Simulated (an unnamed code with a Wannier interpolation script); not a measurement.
# Density of states of CdS: LDA and G₀W₀

Greenockite (CdS) (space group P6₃mc, No. 186), with a = 4.150 Å and c = 6.737 Å. LDA levels and G₀W₀ quasiparticle levels, both computed with an electronic-structure code and interpolated to a dense mesh through Wannier functions; each level is drawn as a Gaussian (σ = 0.27 eV), and only the bands next to the gap are shown, the empty ones as far up as the interpolation can be trusted.

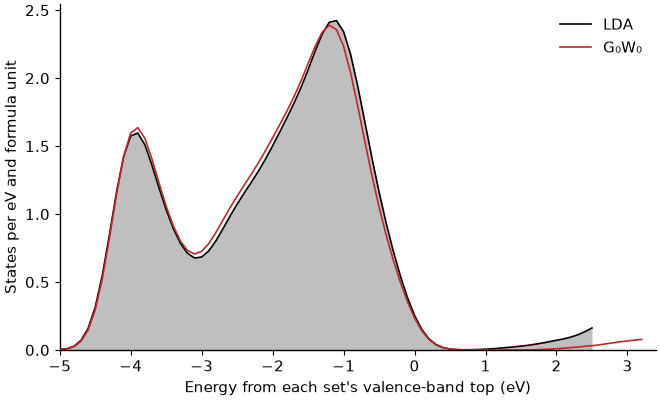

The quasiparticle correction widens the gap from 0.92 to 1.89 eV. The filled bands in the plot are 4.41 eV wide in LDA and 4.39 eV in G₀W₀. Basis and mesh are finite, so the G₀W₀ gap isn't fully converged. It also depends on the LDA levels that it starts from.

Measured cost of this study's runs, whether or not they are used above (LDA, CdS, 4 atoms, k-mesh 6×6×4, cutoff 420 eV), all on 1 × NVIDIA GB200 (shared by up to 2 runs) with 16 threads of Arm Neoverse V2, shared host:

| run | empty bands | screening cutoff | frequencies | wall time |
| --- | --- | --- | --- | --- |
| SCF and Wannier overlaps | – | – | – | 12 s |
| G0W0 | 461 | 160 eV | contour deformation | 24 s |
